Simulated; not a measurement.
**Li (Lithium): how the settings move a relaxation**

How sensitive is a relaxation of Li (Lithium) to its settings? A reference run comes first, then one run with altered input.

Computed with an electronic-structure code (reference: DFT, r2SCAN, PAW with the program's default frozen-core files, scalar-relativistic; relaxation of cell and atoms, unless a step's input says otherwise).

**1. Starting point**

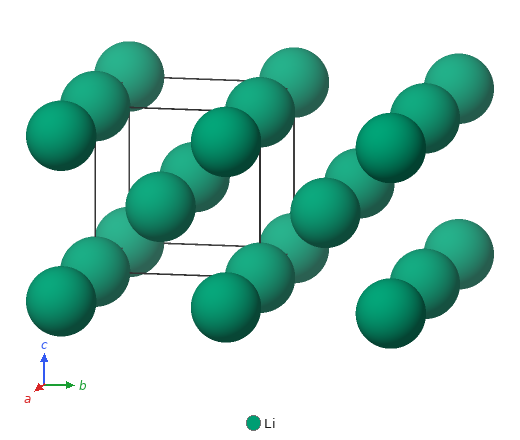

The starting structure, seen slightly off an axis (lithium teal). 2×2×1 cells are drawn. Atoms on the faces are drawn again on the opposite ones. The cell drawn here is the conventional one.

As a file:

```xyz
1
Lattice="-1.7547 1.7547 1.7547 1.7547 -1.7547 1.7547 1.7547 1.7547 -1.7547" Properties=species:S:1:pos:R:3 pbc="T T T"
Li    0.0000    0.0000    0.0000
```

**2. Reference**

The input, input.yaml:

```yaml
crystal:
  lattice:
    - [-1.75465, 1.75465, 1.75465]
    - [1.75465, -1.75465, 1.75465]
    - [1.75465, 1.75465, -1.75465]
  atoms:
    - { symbol: Li, position: [0.0, 0.0, 0.0] }
kpoints:
  mp_grid: { grid: [14, 14, 14] }
scf:
  occupations: { method: fermi_dirac, width: 0.1 }
hamiltonian:
  xc: r2scan
  pseudopotentials: { kind: paw }
relax:
  f_tol: 0.002
  max_steps: 80
  cell: {}
output:
  forces: true
  stress: true
```

The run is started by

```sh
$ dft run input.yaml --threads 1 --pin off --max-ram 3072MiB --backend cpu --events-out ev --progress --plain --runs-dir out
```

From the output:

```text
[...]
Basis set: ecut = 500 eV, 555 PW (Γ), exchange–correlation on 96×96×96 points (64 copies of the dense FFT grid, shifted against one another)
[...]
k-points: 104 of 2744
[...]
SCF iter   1: F=—  HF=-205.140164 eV  |F-HF|=—  |Δ(HF+E_count)|=         —  Δρ=2.19e-3  dr2=3.05e-4  dr2_τ=2.85e-4  ethr=1.77e-3  ⟨swp⟩=5.0  Hψ=5144  notcnv=0
preconditioner: auto → none  [metal: Δε(μ)=0.029 eV  Ē_g=11.100 eV  σ=0.100 eV  W_gap=0.07  n_scr=0 (ndim 8)  ℏωp=8.0 eV  f_vac=0.000  D(μ)=0.49/eV (n_scr^D=0)]
SCF iter   2: F=—  HF=-205.140049 eV  |F-HF|=—  |Δ(HF+E_count)|=   1.14e-4  Δρ=1.02e-3  dr2=7.68e-5  dr2_τ=6.81e-6  ethr=1.02e-5  ⟨swp⟩=2.0  Hψ=2074  notcnv=0  defer=6
[...]
relax step   1: F+E_penalty+E_count = -205.14006047 eV  Δ(F+E_penalty+E_count) = +0.000e0 eV  max|allowed force component| = 0.000e0 eV/Å  Δτ_max = 0.0000 Å  P = -0.325 GPa  Ω = 21.609 Å³  (6 SCF iters, dr2 threshold 1.00e-7 eV, accepted)
[...]
relax step   2: F+E_penalty+E_count = -205.14044959 eV  Δ(F+E_penalty+E_count) = -3.891e-4 eV  max|allowed force component| = 0.000e0 eV/Å  Δτ_max = 0.0000 Å  P = -0.191 GPa  Ω = 21.371 Å³  energy of the carried Pulay correction = +5.626e-6 eV  (3 SCF iters, d
[...]
relax step   3: F+E_penalty+E_count = -205.14064943 eV  Δ(F+E_penalty+E_count) = -1.998e-4 eV  max|allowed force component| = 0.000e0 eV/Å  Δτ_max = 0.0000 Å  P = +0.006 GPa  Ω = 21.041 Å³  energy of the carried Pulay correction = +1.354e-5 eV  (3 SCF iters, d
[...]
SCF iter   3: F=—  HF=-205.140635 eV  |F-HF|=—  |Δ(HF+E_count)|=  8.95e-10  Δρ=2.86e-7  dr2=6.48e-12  dr2_τ=6.62e-13  ethr=1.00e-12  ⟨swp⟩=3.0  Hψ=2051  notcnv=0
SCF iter   4: F=-205.140635 eV  HF=-205.140635 eV  |F-HF|=2.84e-13  |Δ(HF+E_count)|=  9.27e-12  Δρ=2.68e-8  dr2=1.36e-13  dr2_τ=1.03e-14  ethr=1.00e-12  ⟨swp⟩=4.0  Hψ=1432  notcnv=0
[...]
relax step   4: F+E_penalty+E_count = -205.14063534 eV  Δ(F+E_penalty+E_count) = +1.409e-5 eV  max|allowed force component| = 0.000e0 eV/Å  Δτ_max = 0.0000 Å  P = +0.007 GPa  Ω = 21.041 Å³  stress off target by 6.90e-3 GPa  SCF on the basis re-selected at this
[...]
SCF converged after 4 iterations
Free energy (F): -205.140635 eV
[...]
E sigma→0 (E₀):  -205.132954 eV
[...]
Fermi energy:    0.937284 eV
[...]
  P = ⅓ Tr σ = 0.0069 GPa (0.069 kbar)
--- Relaxed structure (3 steps of the walk, 3 accepted, 1 SCFs on fresh bases) ---
[...]
```

Run time: 4.8 s. Hardware: 1 thread of Arm Neoverse V2, shared host; peak memory 0.28 GiB.

**3. Changing settings: n_extra_bands 16**

Edit input.yaml of step 2 so:

```diff
@@ -11,2 +11,3 @@
   occupations: { method: fermi_dirac, width: 0.1 }
+  n_extra_bands: 16
 hamiltonian:
```

The run is started by

```sh
$ dft run input.yaml --threads 1 --pin off --max-ram 3072MiB --backend cpu --events-out ev --progress --plain --runs-dir out
```

Log:

```text
scf.n_extra_bands = 16 over 2 filled bands (N_el = 3.0): the run solves 18 bands
Engine: dft
Pseudopotentials: kind: paw
Pseudopotential: Li, paw, valence charge 3, recommended cutoff 500 eV (meta_gga), Li.paw
Functional definition: r2SCAN
  parameter k0 = 0.174
  parameter k1 = 0.065
  parameter a1 = 4.9479
  exchange = r2scan_x(k0 = k0, k1 = k1, a1 = a1)
  correlation = r2scan_c
Crystal: 1 atoms, lattice volume = 21.609 Å³
Basis set: ecut = 500 eV, 555 PW (Γ), exchange–correlation on 96×96×96 points (64 copies of the dense FFT grid, shifted against one another)
Bands: 18, of which v1, the nominal top of the filled ones, is band 2 counted from 1 (1 counted from 0)
Symmetry: 48 space group operations
Space group: Im-3m (ITA 229), of the structure as read, at distance tolerance 2.8e-5 Å
k-points: 104 of 2744
Non-local potential: Li, projectors of the file, l = 0: 3, l = 1: 2, l = 2: 1
PAW form: soft (Blöchl's): semilocal exchange-correlation on the pseudo side does not see the compensation charge
PAW one-centre angular grid: Li, 302 points (default); XC on 327 of its mesh's 2665 points in the sphere
Initial density: superposition of atomic densities (neutral atoms: chi_scale 0, normalization atom), corrected by the library's trained network
Initial wavefunctions: pseudopotential atomic-orbital guess
Functional: x = r2scan, c = r2scan; τ floored in thin density (d = 2e-4 eV/Å³)
SCF iter   1: F=—  HF=-205.140153 eV  |F-HF|=—  |Δ(HF+E_count)|=         —  Δρ=2.19e-3  dr2=3.05e-4  dr2_τ=2.85e-4  ethr=1.77e-3  ⟨swp⟩=5.0  Hψ=8899  notcnv=0  defer=691
preconditioner: auto → none  [metal: Δε(μ)=0.029 eV  Ē_g=27.689 eV  σ=0.100 eV  W_gap=0.07  n_scr=0 (ndim 8)  ℏωp=8.0 eV  f_vac=0.000  D(μ)=0.49/eV (n_scr^D=0)]
SCF iter   2: F=—  HF=-205.140048 eV  |F-HF|=—  |Δ(HF+E_count)|=   1.05e-4  Δρ=1.02e-3  dr2=7.67e-5  dr2_τ=6.82e-6  ethr=1.02e-5  ⟨swp⟩=2.0  Hψ=3557  notcnv=0  defer=1019
SCF iter   3: F=—  HF=-205.140058 eV  |F-HF|=—  |Δ(HF+E_count)|=   9.36e-6  Δρ=5.45e-5  dr2=3.47e-7  dr2_τ=1.57e-7  ethr=2.56e-6  ⟨swp⟩=2.0  Hψ=1010  notcnv=0  defer=1019
iter 4 did not close the SCF: its close was put off for the readings that it lacked (scf_convergence_deferred on its scf_iter line)
SCF iter   4: F=-205.140060 eV  HF=-205.140060 eV  |F-HF|=1.76e-10  |Δ(HF+E_count)|=   2.64e-6  Δρ=1.17e-5  dr2=7.69e-9  dr2_τ=1.58e-9  ethr=1.16e-8  ⟨swp⟩=2.0  Hψ=1014  notcnv=0  defer=1019
iter 5 did not close the SCF: its close was put off for the readings that it lacked (scf_convergence_deferred on its scf_iter line)
SCF iter   5: F=-205.140060 eV  HF=-205.140060 eV  |F-HF|=1.34e-9  |Δ(HF+E_count)|=   3.30e-9  Δρ=1.23e-6  dr2=1.03e-10  dr2_τ=1.50e-11  ethr=2.56e-10  ⟨swp⟩=2.0  Hψ=1014  notcnv=0  defer=1019
SCF iter   6: F=-205.140060 eV  HF=-205.140060 eV  |F-HF|=7.28e-12  |Δ(HF+E_count)|=   1.20e-9  Δρ=2.32e-7  dr2=3.83e-12  dr2_τ=1.78e-13  ethr=3.43e-12  ⟨swp⟩=1.0  Hψ=3271  notcnv=0
SCF 1 converged in 6 iterations: F = -205.140060 eV  dr2 = 3.83e-12
relax step   1: F+E_penalty+E_count = -205.14006047 eV  Δ(F+E_penalty+E_count) = +0.000e0 eV  max|allowed force component| = 0.000e0 eV/Å  Δτ_max = 0.0000 Å  P = -0.325 GPa  Ω = 21.609 Å³  (6 SCF iters, dr2 threshold 1.00e-7 eV, accepted)
Crystal: 1 atoms, lattice volume = 21.371 Å³
Initial density: handed on by an earlier stage of this run
Initial wavefunctions: those handed on with the density
iter 1 solved again at ethr=2.09e-8 eV; its pass at ethr=3.10e-3 eV (dr2=6.28e-7 eV) is discarded
SCF iter   1: F=—  HF=-205.140370 eV  |F-HF|=—  |Δ(HF+E_count)|=         —  Δρ=4.87e-5  dr2=6.29e-7  dr2_τ=9.70e-6  ethr=2.09e-8  ⟨swp⟩=2.2  Hψ=10699  notcnv=0
preconditioner: auto → none  [metal: Δε(μ)=0.029 eV  Ē_g=28.002 eV  σ=0.100 eV  W_gap=0.07  n_scr=0 (ndim 8)  ℏωp=8.0 eV  f_vac=0.000  D(μ)=0.48/eV (n_scr^D=0)]
SCF iter   2: F=—  HF=-205.140449 eV  |F-HF|=—  |Δ(HF+E_count)|=   7.88e-5  Δρ=2.69e-5  dr2=1.56e-7  dr2_τ=8.05e-9  ethr=2.09e-8  ⟨swp⟩=2.0  Hψ=2288  notcnv=0
SCF iter   3: F=-205.140450 eV  HF=-205.140450 eV  |F-HF|=5.36e-8  |Δ(HF+E_count)|=   2.77e-7  Δρ=5.82e-6  dr2=2.24e-9  dr2_τ=3.90e-9  ethr=3.33e-9  ⟨swp⟩=3.4  Hψ=2655  notcnv=0
SCF 2 converged in 3 iterations: F = -205.140450 eV  dr2 = 2.24e-9
relax step   2: F+E_penalty+E_count = -205.14044959 eV  Δ(F+E_penalty+E_count) = -3.891e-4 eV  max|allowed force component| = 0.000e0 eV/Å  Δτ_max = 0.0000 Å  P = -0.191 GPa  Ω = 21.371 Å³  energy of the carried Pulay correction = +5.626e-6 eV  (3 SCF iters, dr2 threshold 1.00e-7 eV, accepted)
Crystal: 1 atoms, lattice volume = 21.041 Å³
iter 1 solved again at ethr=4.53e-8 eV; its pass at ethr=3.10e-3 eV (dr2=1.36e-6 eV) is discarded
SCF iter   1: F=—  HF=-205.140497 eV  |F-HF|=—  |Δ(HF+E_count)|=         —  Δρ=7.20e-5  dr2=1.36e-6  dr2_τ=1.92e-5  ethr=4.53e-8  ⟨swp⟩=2.0  Hψ=9771  notcnv=0
preconditioner: auto → none  [metal: Δε(μ)=0.030 eV  Ē_g=28.276 eV  σ=0.100 eV  W_gap=0.08  n_scr=0 (ndim 8)  ℏωp=8.1 eV  f_vac=0.000  D(μ)=0.48/eV (n_scr^D=0)]
SCF iter   2: F=—  HF=-205.140649 eV  |F-HF|=—  |Δ(HF+E_count)|=   1.51e-4  Δρ=3.86e-5  dr2=3.26e-7  dr2_τ=1.55e-8  ethr=4.52e-8  ⟨swp⟩=2.0  Hψ=3718  notcnv=0
SCF iter   3: F=-205.140649 eV  HF=-205.140649 eV  |F-HF|=8.94e-8  |Δ(HF+E_count)|=   5.74e-7  Δρ=7.69e-6  dr2=4.04e-9  dr2_τ=6.70e-9  ethr=3.04e-9  ⟨swp⟩=3.5  Hψ=2670  notcnv=0
SCF 3 converged in 3 iterations: F = -205.140649 eV  dr2 = 4.04e-9
relax step   3: F+E_penalty+E_count = -205.14064943 eV  Δ(F+E_penalty+E_count) = -1.998e-4 eV  max|allowed force component| = 0.000e0 eV/Å  Δτ_max = 0.0000 Å  P = +0.006 GPa  Ω = 21.041 Å³  energy of the carried Pulay correction = +1.354e-5 eV  (3 SCF iters, dr2 threshold 9.12e-8 eV, accepted)
Initial wavefunctions: pseudopotential atomic-orbital guess (no wavefunctions were taken with the density)
iter 1 solved again at ethr=5.32e-10 eV; its pass at ethr=3.10e-3 eV (dr2=1.60e-8 eV) is discarded
SCF iter   1: F=—  HF=-205.140635 eV  |F-HF|=—  |Δ(HF+E_count)|=         —  Δρ=7.37e-6  dr2=3.30e-9  dr2_τ=1.80e-9  ethr=5.32e-10  ⟨swp⟩=3.2  Hψ=14056  notcnv=0
preconditioner: auto → none  [metal: Δε(μ)=0.030 eV  Ē_g=28.284 eV  σ=0.100 eV  W_gap=0.08  n_scr=0 (ndim 8)  ℏωp=8.1 eV  f_vac=0.000  D(μ)=0.48/eV (n_scr^D=0)]
SCF iter   2: F=—  HF=-205.140635 eV  |F-HF|=—  |Δ(HF+E_count)|=   3.52e-8  Δρ=2.90e-6  dr2=4.78e-10  dr2_τ=4.23e-11  ethr=1.10e-10  ⟨swp⟩=2.0  Hψ=2032  notcnv=0
SCF iter   3: F=—  HF=-205.140635 eV  |F-HF|=—  |Δ(HF+E_count)|=  8.91e-10  Δρ=2.86e-7  dr2=6.49e-12  dr2_τ=6.85e-13  ethr=1.00e-12  ⟨swp⟩=3.0  Hψ=4649  notcnv=0
SCF iter   4: F=-205.140635 eV  HF=-205.140635 eV  |F-HF|=3.69e-13  |Δ(HF+E_count)|=  9.15e-12  Δρ=2.69e-8  dr2=1.38e-13  dr2_τ=9.88e-15  ethr=1.00e-12  ⟨swp⟩=4.0  Hψ=2780  notcnv=0
SCF 4 converged in 4 iterations: F = -205.140635 eV  dr2 = 1.38e-13
relax step   4: F+E_penalty+E_count = -205.14063534 eV  Δ(F+E_penalty+E_count) = +1.409e-5 eV  max|allowed force component| = 0.000e0 eV/Å  Δτ_max = 0.0000 Å  P = +0.007 GPa  Ω = 21.041 Å³  stress off target by 6.90e-3 GPa  SCF on the basis re-selected at this cell (its energy is not comparable with the rows above)  (4 SCF iters)
basis re-selected at this cell: Δ(F+E_penalty+E_count) = +1.409e-5 eV, ΔP = +0.001 GPa vs the last step (what re-selecting the basis moved, of the pressure what is left beyond the Pulay correction that the steps carried, after the strain that the cell walked since its last selection, with what the two solves' SCF thresholds leave and, on support functions, any second-order correction that the steps lacked; it is no measure of the basis error at this ecutwfc). This SCF's stress stands 6.90e-3 GPa from its target on what of the cell is left free (relax.cell.stress_tol is 5.00e-2 GPa) and its largest allowed force component is 0.00e0 eV/Å (relax.f_tol is 2.00e-3 eV/Å): within both
SCF converged after 4 iterations
Free energy (F): -205.140635 eV
Harris-Foulkes:  -205.140635 eV  (|F-HF|=3.69e-13)
Internal energy: -205.125272 eV  (E = F + TS)
E sigma→0 (E₀):  -205.132954 eV
Entropy (-TS):   -0.015364 eV (-15.364 meV/atom)
Fermi energy:    0.937284 eV
--- Per-component energies (eV) ---
  E_band       = -94.921501
  E_kinetic    = 21.124813
  E_local      = -133.391718  (includes V_loc(G=0)·N_el)
  E_nonlocal   = -33.328424
  E_hartree    = 39.668056
  E_xc         = -9.584735
  E_vxc        = -13.657667  (∫ρ·V_xc dr)
  E_paw        = -21.816695  (= ΣΔE_a)
  E_vpaw       = -15.832812  (= ΣTr[D̂ρ^β])
  E_aug_tail   = -0.000097  (compensation charges beyond the density's cutoff)
  E_vtau       = 0.828296  (kinetic-family band-sum trace: ∫τ·v_τ [+ j·A + Jᵃ·Aᵃ] dr)
  E_ewald      = -67.796471
  E_smearing   = -0.015364  (= −TS)
  E_closure    = 0.000000  (closes the sum)
  Σ components = -205.140635   (vs F -205.140635, Δ=0.00e0)
--- Forces (eV/Å), atoms counted from 1 ---
  atom   1  Li     0.00000000     0.00000000    -0.00000000
  max |Σ_I F_I| component: 1.44e-32 eV/Å
--- Stress (GPa, compression-positive) ---
        0.006903      -0.000000      -0.000000
        0.000000       0.006903      -0.000000
       -0.000000       0.000000       0.006903
  P = ⅓ Tr σ = 0.0069 GPa (0.069 kbar)
--- Relaxed structure (3 steps of the walk, 3 accepted, 1 SCFs on fresh bases) ---
  F+E_penalty+E_count = -205.14063534 eV   max|allowed force component| = 0.000e0 eV/Å   (the final SCF, on the basis selected at the relaxed cell)
  cell:  # Å, volume = 21.0412 Å³
    - [-1.739150409321141, 1.739150409321141, 1.739150409321141]
    - [1.739150409321141, -1.739150409321141, 1.739150409321141]
    - [1.739150409321141, 1.739150409321141, -1.739150409321141]
  atoms:
    - { symbol: Li, position: [0.0, 0.0, 0.0] }
```

Run time: 7.2 s. Hardware: 1 thread of Arm Neoverse V2, shared host; peak memory 0.3 GiB.

Energy and cycle count are those of the reference, so the change (band count) left the result and the number of cycles as they were. Cost: 7.2 s against 4.8 s.

**4. Comparison**

```
                run     ending  energy change  pressure (GPa)  gap (eV)  force (eV/Å)  cycles   time
          reference  converged              0             0.0      0.00          0.00      16  4.8 s
1: n_extra_bands 16  converged   0.0 meV/atom             0.0      0.00          0.00      16  7.2 s
```

Energy and cycle count are those of the reference, so the change (band count) left the result and the number of cycles as they were. Cost: 7.2 s against 4.8 s.
